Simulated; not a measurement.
# GeHCl (triplet): PBE, r2SCAN, PBE0, B3LYP, wB97M-V, B2PLYP over vertical spin and charge gaps, cc-pVDZ

How well do these functionals follow the top wave-function level for GeHCl (triplet) over vertical spin and charge gaps?

The runs use an electronic-structure code, Gaussian basis; cc-pVDZ, all electrons in the functionals, frozen cores in the correlation of double hybrids and RPA.

Plan: PBE, r2SCAN, PBE0, B3LYP, wB97M-V, B2PLYP, at charge 0, triplet; charge 0, singlet; charge 0, quintet; charge 1, doublet; charge 1, quartet.

8 further runs of the same task are left out: 2 for a known fault of the program, 6 set aside as unsound or not needed.

### 1 What is computed

The geometry is a PBE0/def2-TZVP stationary point (not a proven minimum). No spin-orbit coupling is included. The filled d shell of Ge may be among the frozen orbitals whatever the setting's name suggests; the logs give the count.

3 atoms, charge 0, spin multiplicity 3.

Atoms are counted from 1 here; the program's logs count them from 0.

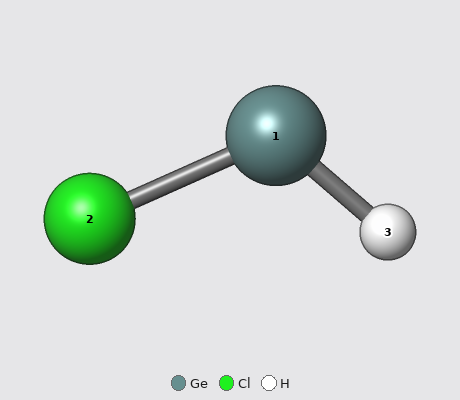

The structure; germanium teal, chlorine green, hydrogen white; atoms are numbered from 1 in the order of the file.

Geometry (Å):

```
Ge    0.0000   -0.0392    0.6910
Cl    0.0000    0.0421   -1.4558
H     0.0000    1.3431    1.4058
```

No dispersion term is added; wB97M-V holds VV10 nonlocal correlation. B3LYP takes the VWN-RPA correlation.

The geometry shown and the zero of energy belong to the point charge 0, triplet. The yardstick, UCCSDTQ, and other wave-function levels (R restricted, U unrestricted, valence and pair active spaces) come from earlier runs.

### 2 PBE, charge 0, triplet

in.yaml

```yaml
crystal:
  periodic: [false, false, false]
  atoms:
    - {symbol: Ge, position_ang: [0.000000, -0.039179, 0.691027]}
    - {symbol: Cl, position_ang: [0.000000, 0.042088, -1.455820]}
    - {symbol: H, position_ang: [0.000000, 1.343123, 1.405821]}
basis:
  gaussian: {orbitals: cc-pVDZ}
magnetization: {spin_polarized: true, initial_magnetization: 2}
hamiltonian: {xc: {name: PBE}}
output: {orbitals: {seedname: orbitals}}
```

Command:

```sh
$ dft run in.yaml --threads 1 --pin off --events-out ev --progress --plain --max-ram 3968MiB --backend cpu
```

Output, cut to the lines that bear on the results:

```text
Functional definition: PBE
  name "PBE"
  cite "Perdew, Burke & Ernzerhof, Phys. Rev. Lett. 77, 3865 (1996) doi:10.1103/PhysRevLett.77.3865"
  parent pbe
[...]
565 factors; integrals over basis functions are off by at most 1.2e-3 eV
[...]
mean field -69041.27721092 eV, -2537.2201396429 hartree, gradient 2.3e-5 eV, S^2 2.002190; 0 other end points of the search recorded, 0 dependent functions left out
reference -69041.27724003 eV, -2537.2201407126 hartree; 26, 24 occupied and 24, 26 virtual orbitals, 565 factors
Total energy: -69041.27724003 eV, -2537.2201407126 hartree
```

Run time: 1.1 s. Hardware: 1 thread of AMD EPYC 7R13, shared host.

From the report: ⟨S²⟩ of the determinant 2.002 (pure triplet: 2.00).

### 3 PBE, charge 0, singlet

Changes to in.yaml since step 2:

```diff
@@ -8,3 +8,3 @@
   gaussian: {orbitals: cc-pVDZ}
-magnetization: {spin_polarized: true, initial_magnetization: 2}
+magnetization: {spin_polarized: true, initial_magnetization: 0}
 hamiltonian: {xc: {name: PBE}}
```

Same command.

Output, cut to the lines that bear on the results:

```text
Functional definition: PBE
  name "PBE"
  cite "Perdew, Burke & Ernzerhof, Phys. Rev. Lett. 77, 3865 (1996) doi:10.1103/PhysRevLett.77.3865"
  parent pbe
[...]
565 factors; integrals over basis functions are off by at most 1.2e-3 eV
[...]
mean field -69042.61209584 eV, -2537.2691957587 hartree, gradient 4.7e-6 eV, S^2 0.000000; 1 other end points of the search recorded, 0 dependent functions left out
reference -69042.61212196 eV, -2537.2691967188 hartree; 25, 25 occupied and 25, 25 virtual orbitals, 565 factors
Total energy: -69042.61212196 eV, -2537.2691967188 hartree
```

It took 1.2 s on 1 thread of AMD EPYC 7R13, shared host.

From the report: ⟨S²⟩ of the determinant 0.000 (pure singlet: 0.00).

From charge 0, triplet: -1.335 eV.

### 4 PBE, charge 0, quintet

Changes to in.yaml since step 3:

```diff
@@ -8,3 +8,3 @@
   gaussian: {orbitals: cc-pVDZ}
-magnetization: {spin_polarized: true, initial_magnetization: 0}
+magnetization: {spin_polarized: true, initial_magnetization: 4}
 hamiltonian: {xc: {name: PBE}}
```

Same command.

Output, cut to the lines that bear on the results:

```text
Functional definition: PBE
  name "PBE"
  cite "Perdew, Burke & Ernzerhof, Phys. Rev. Lett. 77, 3865 (1996) doi:10.1103/PhysRevLett.77.3865"
  parent pbe
[...]
565 factors; integrals over basis functions are off by at most 1.2e-3 eV
[...]
mean field -69034.29910830 eV, -2536.9636991014 hartree, gradient 2.6e-6 eV, S^2 6.002213; 7 other end points of the search recorded, 0 dependent functions left out
reference -69034.29913648 eV, -2536.9637001372 hartree; 27, 23 occupied and 23, 27 virtual orbitals, 565 factors
Total energy: -69034.29913648 eV, -2536.9637001372 hartree
```

Run time: 3 s. Hardware: 1 thread of AMD EPYC 7R13, shared host.

From the report: ⟨S²⟩ of the determinant 6.002 (pure quintet: 6.00).

From charge 0, triplet: +6.978 eV.

### 5 PBE, charge 1, doublet

Changes to in.yaml since step 4:

```diff
@@ -8,3 +8,4 @@
   gaussian: {orbitals: cc-pVDZ}
-magnetization: {spin_polarized: true, initial_magnetization: 4}
+total_charge: 1
+magnetization: {spin_polarized: true, initial_magnetization: 1}
 hamiltonian: {xc: {name: PBE}}
```

Launched as before.

Output, cut to the lines that bear on the results:

```text
Functional definition: PBE
  name "PBE"
  cite "Perdew, Burke & Ernzerhof, Phys. Rev. Lett. 77, 3865 (1996) doi:10.1103/PhysRevLett.77.3865"
  parent pbe
[...]
565 factors; integrals over basis functions are off by at most 1.2e-3 eV
[...]
mean field -69033.73614466 eV, -2536.9430105693 hartree, gradient 1.2e-5 eV, S^2 0.753488; 0 other end points of the search recorded, 0 dependent functions left out
reference -69033.73617125 eV, -2536.9430115465 hartree; 25, 24 occupied and 25, 26 virtual orbitals, 565 factors
Total energy: -69033.73617125 eV, -2536.9430115465 hartree
```

It took 1.1 s on 1 thread of AMD EPYC 7R13, shared host.

From the report: ⟨S²⟩ of the determinant 0.753 (pure doublet: 0.75).

From charge 0, triplet: +7.541 eV.

### 6 PBE, charge 1, quartet

Changes to in.yaml since step 5:

```diff
@@ -9,3 +9,3 @@
 total_charge: 1
-magnetization: {spin_polarized: true, initial_magnetization: 1}
+magnetization: {spin_polarized: true, initial_magnetization: 3}
 hamiltonian: {xc: {name: PBE}}
```

Launched as before.

Output, cut to the lines that bear on the results:

```text
Functional definition: PBE
  name "PBE"
  cite "Perdew, Burke & Ernzerhof, Phys. Rev. Lett. 77, 3865 (1996) doi:10.1103/PhysRevLett.77.3865"
  parent pbe
[...]
565 factors; integrals over basis functions are off by at most 1.2e-3 eV
[...]
mean field -69029.24945262 eV, -2536.7781276781 hartree, gradient 4.8e-6 eV, S^2 3.753353; 10 other end points of the search recorded, 0 dependent functions left out
reference -69029.24948245 eV, -2536.7781287742 hartree; 26, 23 occupied and 24, 27 virtual orbitals, 565 factors
Total energy: -69029.24948245 eV, -2536.7781287742 hartree
```

Wall time 6.5 s (1 thread of AMD EPYC 7R13, shared host).

From the report: ⟨S²⟩ of the determinant 3.753 (pure quartet: 3.75).

From charge 0, triplet: +12.028 eV.

### 7 r2SCAN, charge 0, triplet

in.yaml

```yaml
crystal:
  periodic: [false, false, false]
  atoms:
    - {symbol: Ge, position_ang: [0.000000, -0.039179, 0.691027]}
    - {symbol: Cl, position_ang: [0.000000, 0.042088, -1.455820]}
    - {symbol: H, position_ang: [0.000000, 1.343123, 1.405821]}
basis:
  gaussian: {orbitals: cc-pVDZ}
magnetization: {spin_polarized: true, initial_magnetization: 2}
hamiltonian: {xc: {name: r2SCAN}}
output: {forces: true}
```

The command is unchanged.

Output:

```text
Functional definition: r2SCAN
  name "r2SCAN"
  cite "Furness, Kaplan, Ning, Perdew & Sun, J. Phys. Chem. Lett. 11, 8208 (2020) doi:10.1021/acs.jpclett.0c02405"
  cite "Furness, Kaplan, Ning, Perdew & Sun, J. Phys. Chem. Lett. 11, 9248 (2020) doi:10.1021/acs.jpclett.0c03077"
  parent r2scan
  parameter k0 = 0.174
  parameter k1 = 0.065
  parameter a1 = 4.9479
  exchange = r2scan_x(k0 = k0, k1 = k1, a1 = a1)
  correlation = r2scan_c
565 factors; integrals over basis functions are off by at most 1.2e-3 eV
mean field evaluation 1: about -69053.6379 eV, gradient 6.8e0 eV
mean field evaluation 2: about -69053.7481 eV, gradient 5.8e0 eV
mean field evaluation 4: about -69053.9667 eV, gradient 5.5e-1 eV
mean field evaluation 8: about -69053.9693 eV, gradient 1.5e-2 eV
mean field evaluation 16: about -69053.9693 eV, gradient 2.4e-5 eV
mean field -69053.96930420 eV, -2537.6865654679 hartree, gradient 2.4e-5 eV, S^2 2.004448; 0 other end points of the search recorded, 0 dependent functions left out
the calculation of the forces begins
reference -69053.96931276 eV, -2537.6865657826 hartree; 26, 24 occupied and 24, 26 virtual orbitals, 565 factors
Total energy: -69053.96931276 eV, -2537.6865657826 hartree
Atom 0 at     0.000000    -0.039179     0.691027 Å, force     0.000000    -0.060664     0.399640 eV/Å
Atom 1 at     0.000000     0.042088    -1.455820 Å, force     0.000000     0.026860    -0.398852 eV/Å
Atom 2 at     0.000000     1.343123     1.405821 Å, force    -0.000000     0.033803    -0.000788 eV/Å
Dipole moment:    -0.000000     0.022335     0.327674 e Å
```

Wall time 2.8 s (1 thread of AMD EPYC 7R13, shared host).

From the report: ⟨S²⟩ of the determinant 2.004 (pure triplet: 2.00).

### 8 r2SCAN, charge 0, singlet

Changes to in.yaml since step 7:

```diff
@@ -8,3 +8,3 @@
   gaussian: {orbitals: cc-pVDZ}
-magnetization: {spin_polarized: true, initial_magnetization: 2}
+magnetization: {spin_polarized: true, initial_magnetization: 0}
 hamiltonian: {xc: {name: r2SCAN}}
```

Launched as before.

Output, cut to the lines that bear on the results:

```text
Functional definition: r2SCAN
  name "r2SCAN"
  cite "Furness, Kaplan, Ning, Perdew & Sun, J. Phys. Chem. Lett. 11, 8208 (2020) doi:10.1021/acs.jpclett.0c02405"
  cite "Furness, Kaplan, Ning, Perdew & Sun, J. Phys. Chem. Lett. 11, 9248 (2020) doi:10.1021/acs.jpclett.0c03077"
  parent r2scan
[...]
565 factors; integrals over basis functions are off by at most 1.2e-3 eV
[...]
reference -69055.09041675 eV, -2537.7277655940 hartree; 25, 25 occupied and 25, 25 virtual orbitals, 565 factors
Total energy: -69055.09041675 eV, -2537.7277655940 hartree
Atom 0 at     0.000000    -0.039179     0.691027 Å, force     0.000000    -2.106186     1.331378 eV/Å
Atom 1 at     0.000000     0.042088    -1.455820 Å, force    -0.000000     0.803848    -0.803615 eV/Å
Atom 2 at     0.000000     1.343123     1.405821 Å, force     0.000000     1.302338    -0.527762 eV/Å
Dipole moment:    -0.000000     0.089539     0.251201 e Å
```

Run time: 3.1 s. Hardware: 1 thread of AMD EPYC 7R13, shared host.

From the report: ⟨S²⟩ of the determinant 0.000 (pure singlet: 0.00).

From charge 0, triplet: -1.121 eV.

### 9 r2SCAN, charge 0, quintet

Changes to in.yaml since step 8:

```diff
@@ -8,4 +8,3 @@
   gaussian: {orbitals: cc-pVDZ}
-magnetization: {spin_polarized: true, initial_magnetization: 0}
+magnetization: {spin_polarized: true, initial_magnetization: 4}
 hamiltonian: {xc: {name: r2SCAN}}
-output: {forces: true}
```

Same command.

Output, cut to the lines that bear on the results:

```text
Functional definition: r2SCAN
  name "r2SCAN"
  cite "Furness, Kaplan, Ning, Perdew & Sun, J. Phys. Chem. Lett. 11, 8208 (2020) doi:10.1021/acs.jpclett.0c02405"
  cite "Furness, Kaplan, Ning, Perdew & Sun, J. Phys. Chem. Lett. 11, 9248 (2020) doi:10.1021/acs.jpclett.0c03077"
  parent r2scan
[...]
565 factors; integrals over basis functions are off by at most 1.2e-3 eV
[...]
mean field -69046.93526639 eV, -2537.4280693461 hartree, gradient 5.5e-6 eV, S^2 6.005325; 7 other end points of the search recorded, 0 dependent functions left out
reference -69046.93527535 eV, -2537.4280696753 hartree; 27, 23 occupied and 23, 27 virtual orbitals, 565 factors
Total energy: -69046.93527535 eV, -2537.4280696753 hartree
```

It took 8 s on 1 thread of AMD EPYC 7R13, shared host.

From the report: ⟨S²⟩ of the determinant 6.005 (pure quintet: 6.00).

From charge 0, triplet: +7.034 eV.

### 10 r2SCAN, charge 1, doublet

Changes to in.yaml since step 9:

```diff
@@ -8,3 +8,4 @@
   gaussian: {orbitals: cc-pVDZ}
-magnetization: {spin_polarized: true, initial_magnetization: 4}
+total_charge: 1
+magnetization: {spin_polarized: true, initial_magnetization: 1}
 hamiltonian: {xc: {name: r2SCAN}}
```

Same command.

Output, cut to the lines that bear on the results:

```text
Functional definition: r2SCAN
  name "r2SCAN"
  cite "Furness, Kaplan, Ning, Perdew & Sun, J. Phys. Chem. Lett. 11, 8208 (2020) doi:10.1021/acs.jpclett.0c02405"
  cite "Furness, Kaplan, Ning, Perdew & Sun, J. Phys. Chem. Lett. 11, 9248 (2020) doi:10.1021/acs.jpclett.0c03077"
  parent r2scan
[...]
565 factors; integrals over basis functions are off by at most 1.2e-3 eV
[...]
mean field -69046.14626163 eV, -2537.3990739560 hartree, gradient 2.9e-5 eV, S^2 0.757940; 0 other end points of the search recorded, 0 dependent functions left out
reference -69046.14627024 eV, -2537.3990742724 hartree; 25, 24 occupied and 25, 26 virtual orbitals, 565 factors
Total energy: -69046.14627024 eV, -2537.3990742724 hartree
```

It took 2.4 s on 1 thread of AMD EPYC 7R13, shared host.

From the report: ⟨S²⟩ of the determinant 0.758 (pure doublet: 0.75).

From charge 0, triplet: +7.823 eV.

### 11 r2SCAN, charge 1, quartet

Changes to in.yaml since step 10:

```diff
@@ -9,3 +9,4 @@
 total_charge: 1
-magnetization: {spin_polarized: true, initial_magnetization: 1}
+magnetization: {spin_polarized: true, initial_magnetization: 3}
 hamiltonian: {xc: {name: r2SCAN}}
+output: {forces: true}
```

The command is unchanged.

Output:

```text
Functional definition: r2SCAN
  name "r2SCAN"
  cite "Furness, Kaplan, Ning, Perdew & Sun, J. Phys. Chem. Lett. 11, 8208 (2020) doi:10.1021/acs.jpclett.0c02405"
  cite "Furness, Kaplan, Ning, Perdew & Sun, J. Phys. Chem. Lett. 11, 9248 (2020) doi:10.1021/acs.jpclett.0c03077"
  parent r2scan
  parameter k0 = 0.174
  parameter k1 = 0.065
  parameter a1 = 4.9479
  exchange = r2scan_x(k0 = k0, k1 = k1, a1 = a1)
  correlation = r2scan_c
565 factors; integrals over basis functions are off by at most 1.2e-3 eV
mean field evaluation 1: about -69040.5649 eV, gradient 1.4e1 eV
mean field evaluation 2: about -69039.4796 eV, gradient 1.8e1 eV
mean field evaluation 4: about -69041.8209 eV, gradient 2.2e0 eV
mean field evaluation 8: about -69041.8641 eV, gradient 7.1e-2 eV
mean field evaluation 16: about -69041.8642 eV, gradient 4.6e-5 eV
mean field evaluation 32: about -69041.8643 eV, gradient 2.5e-3 eV
mean field evaluation 64: about -69041.8642 eV, gradient 1.6e-5 eV
mean field evaluation 96: about -69041.8616 eV, gradient 3.5e-2 eV
mean field -69041.86432603 eV, -2537.2417157251 hartree, gradient 6.7e-10 eV, S^2 3.757130; 11 other end points of the search recorded, 0 dependent functions left out
the calculation of the forces begins
reference -69041.86433493 eV, -2537.2417160522 hartree; 26, 23 occupied and 24, 27 virtual orbitals, 565 factors
Total energy: -69041.86433493 eV, -2537.2417160522 hartree
Atom 0 at     0.000000    -0.039179     0.691027 Å, force     0.000000    -0.795583     3.269624 eV/Å
Atom 1 at     0.000000     0.042088    -1.455820 Å, force    -0.000000     0.388225    -3.057047 eV/Å
Atom 2 at     0.000000     1.343123     1.405821 Å, force    -0.000000     0.407358    -0.212577 eV/Å
Dipole moment:     0.015882     0.080285    -0.174649 e Å
```

Wall time 35 s (1 thread of AMD EPYC 7R13, shared host).

From the report: ⟨S²⟩ of the determinant 3.757 (pure quartet: 3.75).

From charge 0, triplet: +12.105 eV.

### 12 PBE0, charge 0, triplet

Changes to in.yaml since step 11:

```diff
@@ -8,5 +8,4 @@
   gaussian: {orbitals: cc-pVDZ}
-total_charge: 1
-magnetization: {spin_polarized: true, initial_magnetization: 3}
-hamiltonian: {xc: {name: r2SCAN}}
-output: {forces: true}
+magnetization: {spin_polarized: true, initial_magnetization: 2}
+hamiltonian: {xc: {name: PBE0}}
+output: {forces: true, orbitals: {seedname: orbitals}}
```

The command is unchanged.

Output:

```text
Functional definition: PBE0
  name "PBE0"
  cite "Adamo & Barone, J. Chem. Phys. 110, 6158 (1999) doi:10.1063/1.478522"
  cite "Perdew, Burke & Ernzerhof, Phys. Rev. Lett. 77, 3865 (1996) doi:10.1103/PhysRevLett.77.3865"
  parent pbe
  parameter a = 0.25
  parameter kappa = 0.804
  parameter beta = 0.06672455060314922
  exchange = (1 - a)*pbe_x(kappa = kappa, mu = beta*pi^2/3) + a*exact_x
  correlation = pbe_c(beta = beta)
565 factors; integrals over basis functions are off by at most 1.2e-3 eV
mean field evaluation 1: about -69043.4570 eV, gradient 6.6e0 eV
mean field evaluation 2: about -69043.5125 eV, gradient 6.5e0 eV
mean field evaluation 4: about -69043.7818 eV, gradient 3.6e-1 eV
mean field evaluation 8: about -69043.8074 eV, gradient 1.0e-2 eV
mean field evaluation 16: about -69043.8074 eV, gradient 7.4e-5 eV
mean field -69043.80743794 eV, -2537.3131237708 hartree, gradient 7.4e-5 eV, S^2 2.003407; 0 other end points of the search recorded, 0 dependent functions left out
the calculation of the forces begins
reference -69043.80745981 eV, -2537.3131245743 hartree; 26, 24 occupied and 24, 26 virtual orbitals, 565 factors
Total energy: -69043.80745981 eV, -2537.3131245743 hartree
Atom 0 at     0.000000    -0.039179     0.691027 Å, force     0.000000    -0.086696     0.319619 eV/Å
Atom 1 at     0.000000     0.042088    -1.455820 Å, force    -0.000000     0.020399    -0.342351 eV/Å
Atom 2 at     0.000000     1.343123     1.405821 Å, force     0.000000     0.066297     0.022732 eV/Å
Dipole moment:    -0.000000     0.020151     0.338229 e Å
```

Run time: 1.8 s. Hardware: 1 thread of AMD EPYC 7R13, shared host.

From the report: ⟨S²⟩ of the determinant 2.003 (pure triplet: 2.00).

### 13 PBE0, charge 0, singlet

Changes to in.yaml since step 12:

```diff
@@ -8,3 +8,3 @@
   gaussian: {orbitals: cc-pVDZ}
-magnetization: {spin_polarized: true, initial_magnetization: 2}
+magnetization: {spin_polarized: true, initial_magnetization: 0}
 hamiltonian: {xc: {name: PBE0}}
```

Launched as before.

Output, cut to the lines that bear on the results:

```text
Functional definition: PBE0
  name "PBE0"
  cite "Adamo & Barone, J. Chem. Phys. 110, 6158 (1999) doi:10.1063/1.478522"
  cite "Perdew, Burke & Ernzerhof, Phys. Rev. Lett. 77, 3865 (1996) doi:10.1103/PhysRevLett.77.3865"
  parent pbe
[...]
565 factors; integrals over basis functions are off by at most 1.2e-3 eV
[...]
reference -69045.05887352 eV, -2537.3591131802 hartree; 25, 25 occupied and 25, 25 virtual orbitals, 565 factors
Total energy: -69045.05887352 eV, -2537.3591131802 hartree
Atom 0 at     0.000000    -0.039179     0.691027 Å, force    -0.000000    -2.108751     1.267302 eV/Å
Atom 1 at     0.000000     0.042088    -1.455820 Å, force     0.000000     0.791104    -0.764977 eV/Å
Atom 2 at     0.000000     1.343123     1.405821 Å, force     0.000000     1.317647    -0.502325 eV/Å
Dipole moment:    -0.000000     0.089604     0.274052 e Å
```

Wall time 2.1 s (1 thread of AMD EPYC 7R13, shared host).

From the report: ⟨S²⟩ of the determinant 0.000 (pure singlet: 0.00).

From charge 0, triplet: -1.251 eV.

### 14 PBE0, charge 0, quintet

Changes to in.yaml since step 13:

```diff
@@ -8,4 +8,4 @@
   gaussian: {orbitals: cc-pVDZ}
-magnetization: {spin_polarized: true, initial_magnetization: 0}
+magnetization: {spin_polarized: true, initial_magnetization: 4}
 hamiltonian: {xc: {name: PBE0}}
-output: {forces: true, orbitals: {seedname: orbitals}}
+output: {orbitals: {seedname: orbitals}}
```

The command is unchanged.

Output, cut to the lines that bear on the results:

```text
Functional definition: PBE0
  name "PBE0"
  cite "Adamo & Barone, J. Chem. Phys. 110, 6158 (1999) doi:10.1063/1.478522"
  cite "Perdew, Burke & Ernzerhof, Phys. Rev. Lett. 77, 3865 (1996) doi:10.1103/PhysRevLett.77.3865"
  parent pbe
[...]
565 factors; integrals over basis functions are off by at most 1.2e-3 eV
[...]
mean field -69036.76035067 eV, -2537.0541480904 hartree, gradient 8.0e-6 eV, S^2 6.004084; 3 other end points of the search recorded, 0 dependent functions left out
reference -69036.76037177 eV, -2537.0541488656 hartree; 27, 23 occupied and 23, 27 virtual orbitals, 565 factors
Total energy: -69036.76037177 eV, -2537.0541488656 hartree
```

It took 3.1 s on 1 thread of AMD EPYC 7R13, shared host.

From the report: ⟨S²⟩ of the determinant 6.004 (pure quintet: 6.00).

From charge 0, triplet: +7.047 eV.

### 15 PBE0, charge 1, doublet

Changes to in.yaml since step 14:

```diff
@@ -8,3 +8,4 @@
   gaussian: {orbitals: cc-pVDZ}
-magnetization: {spin_polarized: true, initial_magnetization: 4}
+total_charge: 1
+magnetization: {spin_polarized: true, initial_magnetization: 1}
 hamiltonian: {xc: {name: PBE0}}
```

Launched as before.

Output, cut to the lines that bear on the results:

```text
Functional definition: PBE0
  name "PBE0"
  cite "Adamo & Barone, J. Chem. Phys. 110, 6158 (1999) doi:10.1063/1.478522"
  cite "Perdew, Burke & Ernzerhof, Phys. Rev. Lett. 77, 3865 (1996) doi:10.1103/PhysRevLett.77.3865"
  parent pbe
[...]
565 factors; integrals over basis functions are off by at most 1.2e-3 eV
[...]
mean field -69036.06691704 eV, -2537.0286648745 hartree, gradient 2.9e-5 eV, S^2 0.756494; 0 other end points of the search recorded, 0 dependent functions left out
reference -69036.06693712 eV, -2537.0286656123 hartree; 25, 24 occupied and 25, 26 virtual orbitals, 565 factors
Total energy: -69036.06693712 eV, -2537.0286656123 hartree
```

Run time: 1.6 s. Hardware: 1 thread of AMD EPYC 7R13, shared host.

From the report: ⟨S²⟩ of the determinant 0.756 (pure doublet: 0.75).

From charge 0, triplet: +7.741 eV.

(Continued in part 2 of 3.)
